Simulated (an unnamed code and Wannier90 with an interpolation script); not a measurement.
# Density of states of SiO₂: LDA and G₀W₀

Stishovite (SiO₂) (space group P4₂/mnm, No. 136), a = 4.177 Å and c = 2.665 Å. LDA levels and G₀W₀ quasiparticle levels, both computed with the unnamed code and interpolated to a dense mesh through Wannier functions; each level is drawn as a Gaussian (σ = 0.33 eV), and only the bands next to the gap are shown, the empty ones as far up as the interpolation can be trusted.

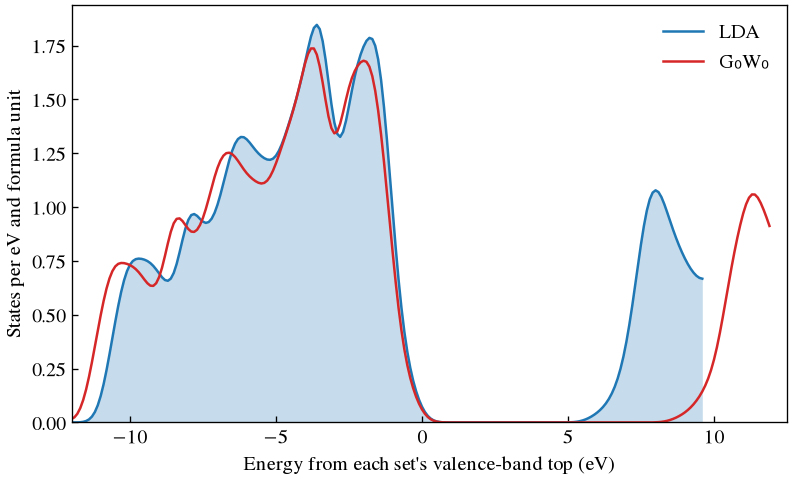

The quasiparticle correction widens the gap from 5.62 to 8.51 eV. The filled bands in the plot are 10.93 eV wide in LDA and 11.50 eV in G₀W₀. With larger bases and denser meshes the G₀W₀ gap would still shift a little. It also depends on the LDA levels that it starts from.

Wall times in the study that this comes from, which may hold more runs than are used here (LDA, SiO2, 6 atoms), on shared hosts:

| program | run | k-mesh | cutoff | empty bands | screening cutoff | frequencies | hardware | wall time |
| --- | --- | --- | --- | --- | --- | --- | --- | --- |
| unnamed code | G0W0 | 4×4×6 | 420 eV | 194 | 150 eV | contour deformation | 8 threads of Arm Neoverse V2 | 82 s |

Each time is that of one step. Some steps read the files of earlier runs, which need not all be listed here.
